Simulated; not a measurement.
**Geometry relaxation of H2**

- system: H2
- method: RKS PBE0-D4/def2-TZVP

Figures and captions count atoms from 1; the log counts them from 0 in places.

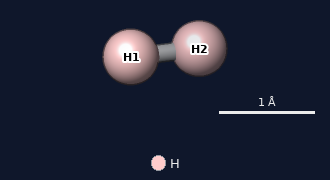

The structure as given in the input (ball-and-stick view, seen at a tilt; atoms are numbered from 1 in the order of the input). Bond lengths as drawn: H–H 0.75 Å.

**The input**
```yaml
crystal:
  periodic: [false, false, false]
  atoms:
    - {symbol: H, position_ang: [1.565173, -1.378287, 0.094563]}
    - {symbol: H, position_ang: [1.157647, -1.667952, 0.657292]}
basis:
  gaussian: {orbitals: def2-TZVP}
hamiltonian: {xc: pbe0, dispersion: d4}
relax: {f_tol: 0.005, max_steps: 200}
```

Command:
```bash
dft run in.yaml --threads 4 --pin off --events-out ev --progress --plain --max-ram 9574MiB
```

**Output**
```
Functional definition: PBE0
  name "PBE0"
  cite "Adamo & Barone, J. Chem. Phys. 110, 6158 (1999) doi:10.1063/1.478522"
  cite "Perdew, Burke & Ernzerhof, Phys. Rev. Lett. 77, 3865 (1996) doi:10.1103/PhysRevLett.77.3865"
  parent pbe
  parameter a = 0.25
  parameter kappa = 0.804
  parameter beta = 0.06672455060314922
  exchange = (1 - a)*pbe_x(kappa = kappa, mu = beta*pi^2/3) + a*exact_x
  correlation = pbe_c(beta = beta)
88 factors; their error is unknown
mean field evaluation 1: about -31.7054 eV, gradient 5.0e0 eV
mean field evaluation 2: about -31.7880 eV, gradient 7.2e-1 eV
mean field evaluation 4: about -31.7879 eV, gradient 5.8e-2 eV
mean field evaluation 8: about -31.7879 eV, gradient 1.7e-5 eV
mean field -31.78786450 eV, -1.1681824736 hartree, gradient 1.7e-5 eV, S^2 0.000000; 0 other end points of the search recorded, 0 dependent functions left out
the calculation of the forces begins
reference -31.78788040 eV, -1.1681830582 hartree; 1, 1 occupied and 11, 11 virtual orbitals, 88 factors
relax step   1: F+E_penalty+E_count = -31.78947354 eV  Δ(F+E_penalty+E_count) = +0.000e0 eV  max|allowed force component| = 1.756e-1 eV/Å  Δτ_max = 0.0000 Å  (15 SCF iters, accepted)
these checks for a lower state are left out or cut short: starts, cluster_reference, orbital_swaps, neighbouring_geometries, increment
88 factors; their error is unknown
mean field evaluation 16: about -31.7887 eV, gradient 8.2e-6 eV
mean field -31.78865261 eV, -1.1682114363 hartree, gradient 8.2e-6 eV, S^2 0.000000; 0 other end points of the search recorded, 0 dependent functions left out
the calculation of the forces begins
reference -31.78866847 eV, -1.1682120193 hartree; 1, 1 occupied and 11, 11 virtual orbitals, 88 factors
relax step   2: F+E_penalty+E_count = -31.79025918 eV  Δ(F+E_penalty+E_count) = -7.856e-4 eV  max|allowed force component| = 2.213e-3 eV/Å  Δτ_max = 0.0033 Å  (18 SCF iters, accepted)
88 factors; their error is unknown
mean field -31.78865261 eV, -1.1682114363 hartree, gradient 8.1e-6 eV, S^2 0.000000; 1 other end points of the search recorded, 0 dependent functions left out
the calculation of the forces begins
reference -31.78866847 eV, -1.1682120193 hartree; 1, 1 occupied and 11, 11 virtual orbitals, 88 factors
Total energy: -31.79027504 eV, -1.1682710595 hartree
Atom 0 at     1.563397    -1.379549     0.097015 Å, force    -0.001603    -0.001139     0.002213 eV/Å
Atom 1 at     1.159423    -1.666690     0.654840 Å, force     0.001603     0.001139    -0.002213 eV/Å
Dipole moment:     0.000000     0.000000    -0.000000 e Å
```

**Trajectory as extended XYZ (Å, eV, eV/Å), 2 frames, from step=1 to step=2**
```
2
Properties=species:S:1:pos:R:3:forces:R:3 step=1 energy=-31.78947
H     1.5652   -1.3783    0.0946   -0.1272  -0.0904   0.1756
H     1.1576   -1.6680    0.6573    0.1272   0.0904  -0.1756
2
Properties=species:S:1:pos:R:3:forces:R:3 step=2 energy=-31.79026
H     1.5634   -1.3795    0.0970   -0.0016  -0.0011   0.0022
H     1.1594   -1.6667    0.6548    0.0016   0.0011  -0.0022
```

**Results in brief**

| quantity | value |
| --- | --- |
| outcome | converged |
| total energy | −31.7903 eV |
| mean-field energy | −31.7887 eV |
| dispersion energy | −0.0016 eV |
| SCF solution under orbital rotations | stable |
| largest force (length of the vector) at the end | 0.003 eV/Å |
| dipole moment | 0.00 D |
| hardware | 4 threads of Arm Neoverse V2, 23 GiB of memory available, shared host |
| peak memory | 0.47 GiB |
